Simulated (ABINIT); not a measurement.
## RbBr (Fm-3m): G0W0 with and without spin-orbit coupling

Wanted: the effect of spin-orbit coupling on the quasiparticle gap of RbBr (Fm-3m).

Main program and level: ABINIT 10.8.3; PBE and many-body steps on it, plane waves.

The database entry behind the starting cell differs from later determinations by our own check (about 0.5 % short), so it need not match the best structure at ambient conditions.

## 1. The starting structure

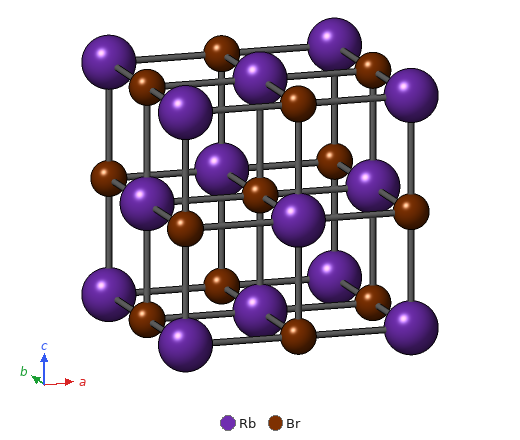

The cell as given, slightly off an axis (rubidium purple, bromine brown). This picture shows the conventional cell, with its axes. Some periodic images of atoms are drawn too.

The cell and positions come from the Crystallography Open Database and are kept as given unless a step says otherwise.

## 2. Empty states on the mesh, 4×4×4 mesh, 51 bands

This step: ABINIT 10.8.3; DFT, PBE, plane waves, norm-conserving pseudopotentials.

The sums over transitions need many empty states on a uniform mesh; this step solves for them.

run.abi

```
acell 3*1.0 Angstrom
rprim 
  0.000000000000 3.427000000000 3.427000000000
  3.427000000000 0.000000000000 3.427000000000
  3.427000000000 3.427000000000 -0.000000000000
ntypat 2
znucl 37 35
natom 2
typat 1 2
xred 
  0.000000000000 0.000000000000 0.000000000000
  0.500000000000 0.500000000000 0.500000000000
pp_dirpath "pseudos"
pseudos "Rb.upf, Br.upf"
ecut 19
ngkpt 4 4 4
nshiftk 1
shiftk 0 0 0
kptopt 1
chksymbreak 0
iscf -2
irdden 1
istwfk *1
nband 51
nbdbuf 4
tolwfr 1e-09
nstep 60
prtvol 0
indata_prefix "in"
outdata_prefix "out"
tmpdata_prefix "tmp"
```

Launch:

```
$ OMP_NUM_THREADS=1 mpirun -n 4 abinit run.abi > log
```

Numbers of over 12 decimals in the logs are rounded to 6 here.

The program printed:

```text
.Version 10.8.3 of ABINIT. v10.8.2 released Aug 2026.

 Symmetries : space group Fm -3 m (#225); Bravais cF (face-center cubic)
[... echo of the input left out ...]
== DATASET  1 ==================================================================
-   mpi_nproc: 4, omp_nthreads: 1 (-1 if OMP is not activated)

--- !DatasetInfo
iteration_state: {dtset: 1, }
dimensions: {natom: 2, nkpt: 8, mband: 51, nsppol: 1, nspinor: 1, nspden: 1, mpw: 2180, }
cutoff_energies: {ecut:  19.0, pawecutdg:  -1.0, }
[...]
0.89193    0.89193    0.89193    0.91750    1.07947    1.07947    1.07947    1.11385
   1.11385    1.11385    1.14862    1.18849    1.18849    1.18849    1.18933    1.18933
   1.18933    1.19094    1.22369
 prteigrs : prtvol=0 or 1, do not print more k-points.

== END DATASET(S) ==============================================================
================================================================================

 -outvars: echo values of variables after computation  --------
            nband          51
             nkpt           8
          spgroup         225
 [... the other variables as echoed above ...]

 Calculation completed.
```

Run time: 12 s. Hardware: 4 MPI ranks of Arm Neoverse N1, shared host; peak memory 0.25 GiB.

This step gave:

```
gap                                                           : 4.364 eV
k of the valence top                                          : 0, 0, 0
k of the conduction bottom                                    : 0, 0, 0
least direct gap                                              : 4.364 eV
k points computed                                             : 8
lowest point of the top converged band, above the valence top : 32.08 eV
```

On this mesh the gap is 4.364 eV.

The density comes from a self-consistent run that is not shown.

## 3. Screening, 4×4×4 mesh, 47 bands, screening to 98 eV

The RPA dielectric matrix is built and inverted for each q.

This step: RPA screening on PBE, plane waves, norm-conserving pseudopotentials.

Edit run.abi of step 2 so:

```diff
@@ -20,10 +20,11 @@
 chksymbreak 0
-iscf -2
-irdden 1
 istwfk *1
-nband 51
-nbdbuf 4
-tolwfr 1e-09
-nstep 60
-prtvol 0
+occopt 1
+irdwfk 1
+optdriver 3
+nband 47
+ecuteps 3.6
+inclvkb 0
+awtr 1
+symchi 1
 indata_prefix "in"
```

The program printed:

```text
.Version 10.8.3 of ABINIT. v10.8.2 released Aug 2026.

 Symmetries : space group Fm -3 m (#225); Bravais cF (face-center cubic)
[... echo of the input left out ...]
== DATASET  1 ==================================================================
-   mpi_nproc: 4, omp_nthreads: 1 (-1 if OMP is not activated)

--- !DatasetInfo
iteration_state: {dtset: 1, }
dimensions: {natom: 2, nkpt: 8, mband: 47, nsppol: 1, nspinor: 1, nspden: 1, mpw: 2180, }
cutoff_energies: {ecut:  19.0, pawecutdg:  -1.0, }
electrons: {nelect:   1.60000000E+01, charge:   0.00000000E+00, occopt:   1.00000000E+00, tsmear:   1.00000000E-02, }

 SCREENING: Calculation of the susceptibility and dielectric matrices

 Based on a program developped by R.W. Godby, V. Olevano, G. Onida, and L. Reining.
 Incorporated in ABINIT by V. Olevano, G.-M. Rignanese, and M. Torrent.
.Using double precision arithmetic ; gwpc =  8

[... cell and pseudopotentials left out ...]
--------------------------------------------------------------------------------

 ==== K-mesh for the wavefunctions ====
 Number of points in the irreducible wedge :     8
[... list of points left out ...]
 Together with 48 symmetry operations and time-reversal symmetry
 yields    64 points in the full Brillouin Zone.

 ==== Q-mesh for the screening function ====
 Number of points in the irreducible wedge :     8
[... list of points left out ...]
 Together with 48 symmetry operations and time-reversal symmetry
 yields    64 points in the full Brillouin Zone.

 setmesh: FFT mesh size selected  =    25x   25x   25
          total number of points  =        15625

 vcoul_init : cutoff-mode = AUXILIARY_FUNCTION
 q-points for optical limit:   1
     1)      0.000010    0.000020    0.000030

- screening: taking advantage of time-reversal symmetry
- Maximum band index for partially occupied states nbvw = 8
- Remaining bands to be divided among processors   nbcw = 39
- Number of bands treated by each node ~9

 Number of electrons calculated from density =   16.0000; Expected =   16.0000
 average of density, n =  0.029454
 r_s =    2.0087
 omega_plasma =   16.5551 [eV]

 calculating chi0 at frequencies [eV] :
  1    0.000000E+00    0.000000E+00
  2    0.000000E+00    1.655507E+01

--------------------------------------------------------------------------------
  q-point number  1        q = ( 0.000000, 0.000000, 0.000000) [r.l.u.]
--------------------------------------------------------------------------------
[... chi0 elements left out ...]
 For q-point:  0.000010 0.000020 0.000030
  dielectric constant =   2.3095
  dielectric constant without local fields =   2.7653

  Average fulfillment of the sum rule on Im[epsilon] for q-point    1 :     61.92  [%]
[... wings left out ...]
  q-point number  2        q = ( 0.250000, 0.000000, 0.000000) [r.l.u.]
--------------------------------------------------------------------------------
[... chi0 elements left out ...]
  Average fulfillment of the sum rule on Im[epsilon] for q-point    2 :     82.75  [%]

 [... 6 further q-points ...]
```

It took 12 s on 4 MPI ranks; peak memory 0.43 GiB; 48 s of CPU time.

This step gave:

```yaml
eps_infinity_with_local_fields_on_this_mesh_along_the_program_s_q_direction: 2.309
the_same_without_local_fields: 2.765
plasma_frequency: 16.56 eV
plane_waves_in_the_screening_matrix: 169
```

Local fields lower ε∞ by 16 %.

## 4. Scalar-relativistic

The self-energy is evaluated for the states that the input lists, and the levels follow from it, in one-shot runs by the linearised quasiparticle equation.

This step: G0W0 on PBE, plane waves, norm-conserving pseudopotentials.

Edit run.abi of step 3 so:

```diff
@@ -23,8 +23,15 @@
 irdwfk 1
-optdriver 3
+optdriver 4
 nband 47
+gwcalctyp 0
+ecutsigx 19
+symsigma 1
+nkptgw 1
+kptgw 
+  0.0000000000 0.0000000000 0.0000000000
+bdgw 
+  6 12
 ecuteps 3.6
-inclvkb 0
-awtr 1
-symchi 1
+irdscr 1
+ppmodel 1
 indata_prefix "in"
```

The program printed:

```text
.Version 10.8.3 of ABINIT. v10.8.2 released Aug 2026.

 Symmetries : space group Fm -3 m (#225); Bravais cF (face-center cubic)
[... echo of the input left out ...]
== DATASET  1 ==================================================================
-   mpi_nproc: 4, omp_nthreads: 1 (-1 if OMP is not activated)

--- !DatasetInfo
iteration_state: {dtset: 1, }
dimensions: {natom: 2, nkpt: 8, mband: 47, nsppol: 1, nspinor: 1, nspden: 1, mpw: 2180, }
cutoff_energies: {ecut:  19.0, pawecutdg:  -1.0, }
electrons: {nelect:   1.60000000E+01, charge:   0.00000000E+00, occopt:   1.00000000E+00, tsmear:   1.00000000E-02, }

 SIGMA: Calculation of the GW corrections

 Based on a program developped by R.W. Godby, V. Olevano, G. Onida, and L. Reining.
 Incorporated in ABINIT by V. Olevano, G.-M. Rignanese, and M. Torrent.
.Using double precision arithmetic ; gwpc =  8

[... cell and pseudopotentials left out ...]
--------------------------------------------------------------------------------

 ==== K-mesh for the wavefunctions ====
 Number of points in the irreducible wedge :     8
[... list of points left out ...]
 Together with 48 symmetry operations and time-reversal symmetry
 yields    64 points in the full Brillouin Zone.

 ==== Q-mesh for screening function ====
 Number of points in the irreducible wedge :     8
[... list of points left out ...]
 Together with 48 symmetry operations and time-reversal symmetry
 yields    64 points in the full Brillouin Zone.

 vcoul_init : cutoff-mode = AUXILIARY_FUNCTION
 q-points for optical limit:   1
     1)      0.000010    0.000020    0.000030
 setmesh: FFT mesh size selected  =    36x   36x   36
          total number of points  =        46656

 Number of electrons calculated from density =   16.0000; Expected =   16.0000
 average of density, n =  0.029454
 r_s =    2.0087
 omega_plasma =   16.5551 [eV]

 === KS Band Gaps ===
  >>>> For spin  1
   Minimum direct gap =   4.3636 [eV], located at k-point      :   0.0000  0.0000  0.0000
   Fundamental gap    =   4.3636 [eV], Top of valence bands at :   0.0000  0.0000  0.0000
                                       Bottom of conduction at :   0.0000  0.0000  0.0000
 SIGMA fundamental parameters:
 PLASMON POLE MODEL  1
 number of plane-waves for SigmaX                 2109
 number of plane-waves for SigmaC and W            169
 number of plane-waves for wavefunctions          2109
 number of bands                                    47
 number of independent spin polarizations            1
 number of spinorial components                      1
 number of k-points in IBZ                           8
 number of q-points in IBZ                           8
 number of symmetry operations                      48
 number of k-points in BZ                           64
 number of q-points in BZ                           64
 number of frequencies for dSigma/dE                 9
 frequency step for dSigma/dE [eV]                0.25
 number of omega for Sigma on real axis              0
 max omega for Sigma on real axis  [eV]           0.00
 zcut for avoiding poles [eV]                     0.10

 EPSILON^-1 parameters (SCR file):
 dimension of the eps^-1 matrix on file            169
 dimension of the eps^-1 matrix used               169
 number of plane-waves for wavefunctions          2109
 number of bands                                    47
 number of q-points in IBZ                           8
 number of frequencies                               2
 number of real frequencies                          1
 number of imag frequencies                          1

 matrix elements of self-energy operator (all in [eV])

 Perturbative Calculation

--- !SelfEnergy_ee
iteration_state: {dtset: 1, }
kpoint     : [   0.000,    0.000,    0.000, ]
spin       : 1
KS_gap     :    4.364
QP_gap     :    6.524
Delta_QP_KS:    2.160
data: !SigmaeeData |
     Band     E0 <VxcDFT>   SigX SigC(E0)      Z dSigC/dE  Sig(E)    E-E0       E
        6  -1.042 -12.668 -16.491   2.175   0.819  -0.220 -14.018  -1.350  -2.392
        7  -1.042 -12.668 -16.491   2.175   0.819  -0.220 -14.018  -1.350  -2.392
        8  -1.042 -12.668 -16.491   2.175   0.819  -0.220 -14.018  -1.350  -2.392
        9   3.322  -6.375  -2.894  -2.551   0.871  -0.148  -5.565   0.810   4.132
       10   6.243  -7.381  -3.248  -2.518   0.867  -0.153  -5.980   1.400   7.644
       11   6.243  -7.381  -3.248  -2.518   0.867  -0.153  -5.980   1.400   7.644
       12   6.243  -7.381  -3.248  -2.518   0.867  -0.153  -5.980   1.400   7.644

== END DATASET(S) ==============================================================
================================================================================

 -outvars: echo values of variables after computation  --------
           etotal      0.0000000000E+00
            nband          47
             nkpt           8
          spgroup         225
 [... the other variables as echoed above ...]

 Calculation completed.
```

Wall time 5.3 s (4 MPI ranks); peak memory 0.3 GiB; 21 s of CPU time.

This step gave:

- G0W0 gap on the points computed: 6.524 eV
- starting gap on the mesh: 4.364 eV
- k of the valence top: 0, 0, 0
- k of the conduction bottom: 0, 0, 0
- Z at the valence top: 0.819
- Z at the conduction bottom: 0.871
- least direct G0W0 gap on the computed points: 6.524 eV

The gap on the mesh goes from 4.36 eV to 6.52 eV, a correction of +2.16 eV.

## 5. Empty states on the mesh, 4×4×4 mesh, 102 bands

This step: DFT, PBE with spin-orbit coupling, plane waves, norm-conserving pseudopotentials.

Edit run.abi of step 4 so:

```diff
@@ -15,2 +15,3 @@
 ecut 19
+nspinor 2
 ngkpt 4 4 4
@@ -20,18 +21,10 @@
 chksymbreak 0
+iscf -2
+irdden 1
 istwfk *1
-occopt 1
-irdwfk 1
-optdriver 4
-nband 47
-gwcalctyp 0
-ecutsigx 19
-symsigma 1
-nkptgw 1
-kptgw 
-  0.0000000000 0.0000000000 0.0000000000
-bdgw 
-  6 12
-ecuteps 3.6
-irdscr 1
-ppmodel 1
+nband 102
+nbdbuf 8
+tolwfr 1e-09
+nstep 60
+prtvol 0
 indata_prefix "in"
```

The program printed:

```text
.Version 10.8.3 of ABINIT. v10.8.2 released Aug 2026.

 Symmetries : space group Fm -3 m (#225); Bravais cF (face-center cubic)
[... echo of the input left out ...]
== DATASET  1 ==================================================================
-   mpi_nproc: 4, omp_nthreads: 1 (-1 if OMP is not activated)

--- !DatasetInfo
iteration_state: {dtset: 1, }
dimensions: {natom: 2, nkpt: 8, mband: 102, nsppol: 1, nspinor: 2, nspden: 1, mpw: 2180, }
cutoff_energies: {ecut:  19.0, pawecutdg:  -1.0, }
[...]
1.11380    1.11380    1.11380    1.11380    1.14856    1.14856    1.18845    1.18845
   1.18845    1.18845    1.18845    1.18845    1.18909    1.18909    1.18909    1.18909
   1.18981    1.18981    1.19088    1.19088    1.22005    1.22046
 prteigrs : prtvol=0 or 1, do not print more k-points.

== END DATASET(S) ==============================================================
================================================================================

 -outvars: echo values of variables after computation  --------
            nband         102
             nkpt           8
          spgroup         225
 [... the other variables as echoed above ...]

 Calculation completed.
```

Run time: 69 s. Hardware: 4 MPI ranks; peak memory 0.33 GiB.

Numbers from this step:

```yaml
gap: 4.202 eV
k_of_the_valence_top: 0, 0, 0
k_of_the_conduction_bottom: 0, 0, 0
least_direct_gap: 4.202 eV
k_points_computed: 8
lowest_point_of_the_top_converged_band_above_the_valence_top: 31.91 eV
```

On this mesh the gap is 4.202 eV.

The density comes from a self-consistent run that is not shown, made with spin-orbit coupling and fully relativistic files.

(Part 1 of 2 ends here.)

[Paths, hosts, dates, memory and timing lines, banners, echoed tables and standing remarks are left out of the program output.]

[Logs are printed without paths, hosts, clocks, repeated set-up lines and the standing remarks that a program may print on its own settings, such as how far it seeks lower states.]

[Runs of the session that timed out or met a known fault of the program may be left out.]

[Hosts, paths, dates, database ids (printed as entryN), source tags and the programs' standing remarks are cut or masked in the printed files.]

[G0W0 gaps are taken among the corrected bands and points alone; a level outside them can change the order at an edge.]

[Where the unnamed code stands beside ABINIT at settings called matched, ABINIT's density can come from a denser mesh and the files from another edition; pairs whose starting gaps differed by over 0.03 eV were left out, so agreement reads better than it is.]
